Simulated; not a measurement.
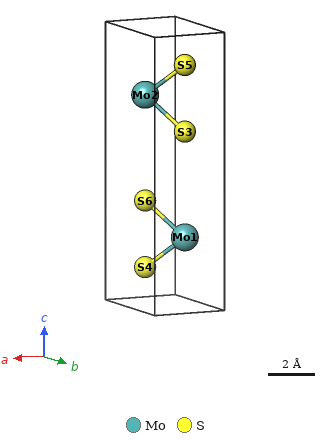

*The input geometry (ball-and-stick view of the cell of the calculation, seen at an oblique angle; atoms are numbered from 1 in the order of the input). An atom can appear more than once, as a periodic image.*

# Run report: MoS₂, elastic-constant calculation (part 1 of 2)

- system: MoS₂ (P6₃/mmc, 6 atoms in the cell)
- method: DFT, r2SCAN, PAW with the program's default frozen-core files, scalar-relativistic; elastic constants from stresses of strained cells, no spin polarisation

The structure derives from an entry of the Crystallography Open Database. It belongs to a series of runs on one base structure; here: ions clamped, PAW files. Figures and captions count atoms from 1; the log counts them from 0 in places.

**The input**
```yaml
crystal:
  lattice:
    - [3.18443393418, 0.0, 0.0]
    - [-1.59221696709, 2.75780068368, 0.0]
    - [0.0, 0.0, 12.97375339857]
  atoms:
    - { symbol: Mo, position: [0.333333333333, 0.666666666667, 0.25] }
    - { symbol: Mo, position: [0.666666666667, 0.333333333333, 0.75] }
    - { symbol: S, position: [0.333333333333, 0.666666666667, 0.630323062746] }
    - { symbol: S, position: [0.666666666667, 0.333333333333, 0.130323062746] }
    - { symbol: S, position: [0.333333333333, 0.666666666667, 0.869676937254] }
    - { symbol: S, position: [0.666666666667, 0.333333333333, 0.369676937254] }
kpoints:
  mp_grid: { grid: [8, 8, 2] }
scf:
  occupations: { method: fixed }
hamiltonian:
  xc: r2scan
  pseudopotentials: { kind: paw }
elastic:
  mode: clamped_ion
  stencil: two_point
  amplitude: 0.005
```

Run on 2 threads of Arm Neoverse V2, 24 GiB of memory available, shared host.

Launched with:
```bash
dft run input.yaml --threads 2 --pin off --max-ram 6144MiB --backend cpu --events-out ev --progress --plain --runs-dir out
```

**The program's output**
```
Engine: dft, aarch64-unknown-linux-gnu
Pseudopotentials: kind: paw
Pseudopotential: Mo, paw, valence charge 14, recommended cutoff 500 eV (meta_gga), Mo.paw
Pseudopotential: S, paw, valence charge 6, recommended cutoff 500 eV (meta_gga), S.paw
Functional definition: r2SCAN
  parameter k0 = 0.174
  parameter k1 = 0.065
  parameter a1 = 4.9479
  exchange = r2scan_x(k0 = k0, k1 = k1, a1 = a1)
  correlation = r2scan_c
Crystal: 6 atoms, lattice volume = 113.936 Å³
Basis set: ecut = 500 eV, 2885 PW (Γ), exchange–correlation on 96×96×384 points (64 copies of the dense FFT grid, shifted against one another)
Bands: 32, of which v1, the nominal top of the filled ones, is band 26 counted from 1 (25 counted from 0)
Symmetry: 24 space group operations
Space group: P63/mmc (ITA 194), of the structure as read, at distance tolerance 4.8e-5 Å
k-points: 20 of 128
Non-local potential: Mo, projectors of the file, l = 0: 3, l = 1: 2, l = 2: 2, l = 3: 1
Non-local potential: S, projectors of the file, l = 0: 2, l = 1: 2, l = 2: 2
PAW form: soft (Blöchl's): semilocal exchange-correlation on the pseudo side does not see the compensation charge
PAW frozen core: Mo, regenerated for the run's functional (the file was generated under x = pbe(κ = 0.804, μ = 0.2195149727645171), c = pbe(β = 0.06672455060314922))
PAW frozen core: S, regenerated for the run's functional (the file was generated under x = pbe(κ = 0.804, μ = 0.2195149727645171), c = pbe(β = 0.06672455060314922))
PAW one-centre angular grid: Mo, 590 points (default); XC on 160 Gauss nodes
PAW one-centre angular grid: S, 302 points (default); XC on 160 Gauss nodes
Initial density: superposition of atomic densities (neutral atoms: chi_scale 0, normalization atom), corrected by the library's trained network
Initial wavefunctions: pseudopotential atomic-orbital guess
Functional: x = r2scan, c = r2scan; τ floored in thin density (d = 2e-4 eV/Å³)
SCF iter   1: F=—  HF=-13564.236487 eV  |F-HF|=—  |Δ(HF+E_count)|=         —  Δρ=9.71e-3  dr2=1.21e-1  dr2_τ=1.02e-1  ethr=1.77e-3  ⟨swp⟩=6.0  Hψ=2700  notcnv=0  defer=58
preconditioner: auto → Resta (q_TF=auto, 2.394 Å⁻¹)  ε∞=7.5  [insulator: Δε(μ)=1.322 eV  Ē_g=8.208 eV  n_scr=26 (ndim 8)  ℏωp=20.9 eV  f_vac=0.046  ε∞_Penn≈7.5]
SCF iter   2: F=—  HF=-13564.316617 eV  |F-HF|=—  |Δ(HF+E_count)|=   8.01e-2  Δρ=4.91e-3  dr2=1.07e-2  dr2_τ=4.23e-3  ethr=2.33e-4  ⟨swp⟩=2.3  Hψ=1137  notcnv=0  defer=73
SCF iter   3: F=—  HF=-13564.321017 eV  |F-HF|=—  |Δ(HF+E_count)|=   4.40e-3  Δρ=2.77e-3  dr2=4.23e-3  dr2_τ=3.00e-4  ethr=2.07e-5  ⟨swp⟩=2.1  Hψ=896  notcnv=0  defer=78
SCF iter   4: F=—  HF=-13564.323849 eV  |F-HF|=—  |Δ(HF+E_count)|=   2.83e-3  Δρ=2.50e-4  dr2=9.85e-5  dr2_τ=8.38e-6  ethr=8.14e-6  ⟨swp⟩=3.2  Hψ=1171  notcnv=0  defer=78
SCF iter   5: F=—  HF=-13564.323871 eV  |F-HF|=—  |Δ(HF+E_count)|=   2.21e-5  Δρ=8.25e-5  dr2=2.40e-5  dr2_τ=9.73e-7  ethr=1.89e-7  ⟨swp⟩=2.1  Hψ=921  notcnv=0  defer=76
SCF iter   6: F=—  HF=-13564.323878 eV  |F-HF|=—  |Δ(HF+E_count)|=   7.28e-6  Δρ=2.11e-5  dr2=7.46e-7  dr2_τ=3.20e-8  ethr=4.62e-8  ⟨swp⟩=2.0  Hψ=866  notcnv=0  defer=29
SCF iter   7: F=—  HF=-13564.323877 eV  |F-HF|=—  |Δ(HF+E_count)|=   8.32e-7  Δρ=4.45e-6  dr2=2.73e-8  dr2_τ=1.03e-9  ethr=1.43e-9  ⟨swp⟩=2.0  Hψ=955  notcnv=0  defer=29
SCF iter   8: F=—  HF=-13564.323877 eV  |F-HF|=—  |Δ(HF+E_count)|=   2.05e-8  Δρ=7.42e-7  dr2=6.72e-10  dr2_τ=3.27e-11  ethr=5.25e-11  ⟨swp⟩=2.0  Hψ=971  notcnv=0  defer=29
SCF iter   9: F=—  HF=-13564.323877 eV  |F-HF|=—  |Δ(HF+E_count)|=  9.71e-10  Δρ=1.44e-7  dr2=3.04e-11  dr2_τ=2.14e-12  ethr=1.29e-12  ⟨swp⟩=2.0  Hψ=1031  notcnv=0  defer=29
SCF iter  10: F=—  HF=-13564.323877 eV  |F-HF|=—  |Δ(HF+E_count)|=  2.18e-11  Δρ=2.82e-8  dr2=1.06e-12  dr2_τ=6.43e-14  ethr=5.85e-14 (applied; sched 1.00e-12)  ⟨swp⟩=2.0  Hψ=977  notcnv=0  defer=29
SCF iter  11: F=-13564.323877 eV  HF=-13564.323877 eV  |F-HF|=0.00e0  |Δ(HF+E_count)|=    0.00e0  Δρ=5.38e-9  dr2=3.02e-14  dr2_τ=1.90e-15  ethr=1.00e-12  ⟨swp⟩=10.6  Hψ=3345  notcnv=0
SCF 1 converged in 11 iterations: F = -13564.323877 eV  dr2 = 3.02e-14
  greatest PAW one-centre occupation: 0.996 electrons in one spin orbital (limit 2), on the Mo atom at site 1 (counted from 0), in its partial waves of l = 0
Initial density: handed on by an earlier stage of this run
Initial wavefunctions: those handed on with the density
iter 1 solved again at ethr=1.00e-12 eV; its pass at ethr=3.10e-3 eV (dr2=1.39e-13 eV) is discarded
SCF iter   1: F=—  HF=-13564.323877 eV  |F-HF|=—  |Δ(HF+E_count)|=         —  Δρ=5.38e-9  dr2=3.03e-14  dr2_τ=1.88e-15  ethr=1.00e-12  ⟨swp⟩=2.4  Hψ=2514  notcnv=0
preconditioner: auto → Resta (q_TF=auto, 2.394 Å⁻¹)  ε∞=7.6  [insulator: Δε(μ)=1.333 eV  Ē_g=8.133 eV  n_scr=26 (ndim 8)  ℏωp=20.9 eV  f_vac=0.044  ε∞_Penn≈7.6]
SCF iter   2: F=-13564.323877 eV  HF=-13564.323877 eV  |F-HF|=7.28e-12  |Δ(HF+E_count)|=  5.46e-12  Δρ=3.56e-9  dr2=1.46e-14  dr2_τ=2.67e-16  ethr=1.00e-12  ⟨swp⟩=5.0  Hψ=2284  notcnv=0
SCF 2 converged in 2 iterations: F = -13564.323877 eV  dr2 = 1.46e-14
Crystal: 6 atoms, lattice volume = 113.366 Å³
Basis set: ecut = 500 eV, 2877 PW (Γ), exchange–correlation on 96×96×384 points (64 copies of the dense FFT grid, shifted against one another)
Symmetry: 8 space group operations
k-points: 42 of 128
iter 1 solved again at ethr=2.63e-6 eV; its pass at ethr=3.10e-3 eV (dr2=1.37e-3 eV) is discarded
SCF iter   1: F=—  HF=-13564.319529 eV  |F-HF|=—  |Δ(HF+E_count)|=         —  Δρ=6.13e-4  dr2=1.35e-3  dr2_τ=1.93e-3  ethr=2.63e-6  ⟨swp⟩=3.1  Hψ=6294  notcnv=0  defer=164
preconditioner: auto → Resta (q_TF=auto, 2.396 Å⁻¹)  ε∞=7.6  [insulator: Δε(μ)=1.341 eV  Ē_g=8.165 eV  n_scr=26 (ndim 8)  ℏωp=20.9 eV  f_vac=0.044  ε∞_Penn≈7.6]
SCF iter   2: F=—  HF=-13564.321658 eV  |F-HF|=—  |Δ(HF+E_count)|=   2.13e-3  Δρ=3.67e-4  dr2=1.92e-4  dr2_τ=3.27e-5  ethr=2.59e-6  ⟨swp⟩=2.0  Hψ=2293  notcnv=0  defer=168
SCF iter   3: F=—  HF=-13564.321638 eV  |F-HF|=—  |Δ(HF+E_count)|=   2.07e-5  Δρ=1.63e-4  dr2=6.73e-5  dr2_τ=5.49e-6  ethr=3.69e-7  ⟨swp⟩=2.4  Hψ=1981  notcnv=0  defer=91
SCF iter   4: F=—  HF=-13564.321633 eV  |F-HF|=—  |Δ(HF+E_count)|=   4.49e-6  Δρ=4.53e-5  dr2=4.12e-6  dr2_τ=2.34e-7  ethr=1.29e-7  ⟨swp⟩=2.0  Hψ=1864  notcnv=0  defer=72
SCF iter   5: F=—  HF=-13564.321634 eV  |F-HF|=—  |Δ(HF+E_count)|=   1.14e-6  Δρ=1.77e-5  dr2=5.76e-7  dr2_τ=1.54e-8  ethr=7.93e-9  ⟨swp⟩=2.5  Hψ=1992  notcnv=0  defer=72
SCF iter   6: F=—  HF=-13564.321634 eV  |F-HF|=—  |Δ(HF+E_count)|=   1.30e-7  Δρ=3.71e-6  dr2=2.34e-8  dr2_τ=5.86e-10  ethr=1.11e-9  ⟨swp⟩=2.5  Hψ=2100  notcnv=0  defer=72
SCF iter   7: F=—  HF=-13564.321634 eV  |F-HF|=—  |Δ(HF+E_count)|=   1.36e-8  Δρ=8.16e-7  dr2=9.06e-10  dr2_τ=3.32e-11  ethr=4.50e-11  ⟨swp⟩=2.0  Hψ=1930  notcnv=0  defer=72
SCF iter   8: F=—  HF=-13564.321634 eV  |F-HF|=—  |Δ(HF+E_count)|=  8.39e-10  Δρ=1.83e-7  dr2=3.36e-11  dr2_τ=2.38e-12  ethr=1.74e-12  ⟨swp⟩=2.0  Hψ=2029  notcnv=0  defer=72
SCF iter   9: F=—  HF=-13564.321634 eV  |F-HF|=—  |Δ(HF+E_count)|=  2.91e-11  Δρ=3.09e-8  dr2=1.15e-12  dr2_τ=1.83e-13  ethr=6.46e-14 (applied; sched 1.00e-12)  ⟨swp⟩=2.0  Hψ=1980  notcnv=0  defer=72
SCF iter  10: F=-13564.321634 eV  HF=-13564.321634 eV  |F-HF|=0.00e0  |Δ(HF+E_count)|=  3.64e-12  Δρ=6.72e-9  dr2=4.13e-14  dr2_τ=3.57e-15  ethr=1.00e-12  ⟨swp⟩=5.2  Hψ=5415  notcnv=0
SCF 3 converged in 10 iterations: F = -13564.321634 eV  dr2 = 4.13e-14
Crystal: 6 atoms, lattice volume = 114.506 Å³
Basis set: ecut = 500 eV, 2901 PW (Γ), exchange–correlation on 96×96×384 points (64 copies of the dense FFT grid, shifted against one another)
iter 1 solved again at ethr=1.67e-9 eV; its pass at ethr=3.10e-3 eV (dr2=8.68e-7 eV) is discarded
SCF iter   1: F=—  HF=-13564.321655 eV  |F-HF|=—  |Δ(HF+E_count)|=         —  Δρ=5.56e-5  dr2=8.67e-7  dr2_τ=3.36e-7  ethr=1.67e-9  ⟨swp⟩=2.2  Hψ=5474  notcnv=0  defer=80
preconditioner: auto → Resta (q_TF=auto, 2.392 Å⁻¹)  ε∞=7.6  [insulator: Δε(μ)=1.293 eV  Ē_g=8.108 eV  n_scr=26 (ndim 8)  ℏωp=20.8 eV  f_vac=0.045  ε∞_Penn≈7.6]
SCF iter   2: F=—  HF=-13564.321679 eV  |F-HF|=—  |Δ(HF+E_count)|=   2.45e-5  Δρ=2.78e-5  dr2=9.59e-8  dr2_τ=2.92e-7  ethr=1.67e-9  ⟨swp⟩=2.0  Hψ=2161  notcnv=0  defer=80
SCF iter   3: F=—  HF=-13564.321682 eV  |F-HF|=—  |Δ(HF+E_count)|=   2.92e-6  Δρ=1.41e-5  dr2=2.43e-8  dr2_τ=7.14e-8  ethr=1.84e-10  ⟨swp⟩=2.0  Hψ=1862  notcnv=0  defer=80
SCF iter   4: F=—  HF=-13564.321683 eV  |F-HF|=—  |Δ(HF+E_count)|=   1.06e-6  Δρ=8.01e-7  dr2=8.84e-10  dr2_τ=7.36e-11  ethr=4.68e-11  ⟨swp⟩=2.0  Hψ=2008  notcnv=0  defer=80
SCF iter   5: F=—  HF=-13564.321683 eV  |F-HF|=—  |Δ(HF+E_count)|=   1.06e-9  Δρ=6.00e-7  dr2=1.56e-10  dr2_τ=9.19e-11  ethr=1.70e-12  ⟨swp⟩=2.4  Hψ=2120  notcnv=0  defer=80
SCF iter   6: F=—  HF=-13564.321683 eV  |F-HF|=—  |Δ(HF+E_count)|=   1.37e-9  Δρ=5.17e-8  dr2=6.46e-12  dr2_τ=1.88e-13  ethr=3.01e-13 (applied; sched 1.00e-12)  ⟨swp⟩=2.0  Hψ=1938  notcnv=0  defer=80
SCF iter   7: F=—  HF=-13564.321683 eV  |F-HF|=—  |Δ(HF+E_count)|=  1.09e-11  Δρ=1.41e-8  dr2=3.11e-13  dr2_τ=2.72e-14  ethr=1.24e-14 (applied; sched 1.00e-12)  ⟨swp⟩=2.1  Hψ=1998  notcnv=0  defer=80
SCF iter   8: F=-13564.321683 eV  HF=-13564.321683 eV  |F-HF|=7.28e-12  |Δ(HF+E_count)|=  7.28e-12  Δρ=3.57e-9  dr2=2.04e-14  dr2_τ=1.35e-15  ethr=1.00e-12  ⟨swp⟩=4.8  Hψ=4587  notcnv=0
SCF 4 converged in 8 iterations: F = -13564.321683 eV  dr2 = 2.04e-14
iter 1 solved again at ethr=2.36e-7 eV; its pass at ethr=3.10e-3 eV (dr2=1.23e-4 eV) is discarded
SCF iter   1: F=—  HF=-13564.319332 eV  |F-HF|=—  |Δ(HF+E_count)|=         —  Δρ=3.78e-4  dr2=1.56e-4  dr2_τ=1.70e-3  ethr=2.36e-7  ⟨swp⟩=3.1  Hψ=3135  notcnv=0  defer=77
preconditioner: auto → Resta (q_TF=auto, 2.396 Å⁻¹)  ε∞=7.6  [insulator: Δε(μ)=1.281 eV  Ē_g=8.169 eV  n_scr=26 (ndim 8)  ℏωp=20.9 eV  f_vac=0.039  ε∞_Penn≈7.6]
SCF iter   2: F=—  HF=-13564.321328 eV  |F-HF|=—  |Δ(HF+E_count)|=   2.00e-3  Δρ=2.89e-4  dr2=1.00e-4  dr2_τ=3.29e-6  ethr=2.36e-7  ⟨swp⟩=2.1  Hψ=1177  notcnv=0  defer=78
SCF iter   3: F=—  HF=-13564.321328 eV  |F-HF|=—  |Δ(HF+E_count)|=   8.07e-7  Δρ=1.42e-4  dr2=3.12e-5  dr2_τ=4.41e-6  ethr=1.93e-7  ⟨swp⟩=2.0  Hψ=933  notcnv=0  defer=30
SCF iter   4: F=—  HF=-13564.321335 eV  |F-HF|=—  |Δ(HF+E_count)|=   7.14e-6  Δρ=4.00e-5  dr2=2.20e-6  dr2_τ=3.89e-7  ethr=6.00e-8  ⟨swp⟩=2.3  Hψ=936  notcnv=0  defer=30
SCF iter   5: F=—  HF=-13564.321333 eV  |F-HF|=—  |Δ(HF+E_count)|=   2.36e-6  Δρ=2.28e-5  dr2=1.03e-6  dr2_τ=2.56e-8  ethr=4.23e-9  ⟨swp⟩=1.1  Hψ=643  notcnv=0  defer=30
SCF iter   6: F=—  HF=-13564.321333 eV  |F-HF|=—  |Δ(HF+E_count)|=   5.74e-8  Δρ=6.28e-6  dr2=8.55e-8  dr2_τ=3.32e-9  ethr=1.99e-9  ⟨swp⟩=2.4  Hψ=835  notcnv=0  defer=30
SCF iter   7: F=—  HF=-13564.321333 eV  |F-HF|=—  |Δ(HF+E_count)|=   9.27e-9  Δρ=1.60e-6  dr2=5.33e-9  dr2_τ=2.08e-10  ethr=1.64e-10  ⟨swp⟩=2.0  Hψ=821  notcnv=0  defer=30
SCF iter   8: F=—  HF=-13564.321333 eV  |F-HF|=—  |Δ(HF+E_count)|=  4.73e-10  Δρ=3.69e-7  dr2=3.24e-10  dr2_τ=9.58e-12  ethr=1.03e-11  ⟨swp⟩=2.3  Hψ=975  notcnv=0  defer=30
SCF iter   9: F=—  HF=-13564.321333 eV  |F-HF|=—  |Δ(HF+E_count)|=  1.27e-11  Δρ=6.64e-8  dr2=1.17e-11  dr2_τ=5.48e-13  ethr=6.22e-13 (applied; sched 1.00e-12)  ⟨swp⟩=2.1  Hψ=926  notcnv=0  defer=30
SCF iter  10: F=-13564.321333 eV  HF=-13564.321333 eV  |F-HF|=5.46e-12  |Δ(HF+E_count)|=  7.28e-12  Δρ=8.84e-9  dr2=7.37e-14  dr2_τ=7.25e-15  ethr=1.00e-12  ⟨swp⟩=4.2  Hψ=3037  notcnv=0
SCF 5 converged in 10 iterations: F = -13564.321333 eV  dr2 = 7.37e-14
Basis set: ecut = 500 eV, 2897 PW (Γ), exchange–correlation on 96×96×384 points (64 copies of the dense FFT grid, shifted against one another)
iter 1 solved again at ethr=2.84e-10 eV; its pass at ethr=3.10e-3 eV (dr2=1.48e-7 eV) is discarded
```

Cost: the r2SCAN elastic-constant run behind this (6 atoms in its input) needed 55 s of wall time on 2 threads of Arm Neoverse V2. The machine was shared, so the time is rough. The program was a development build.
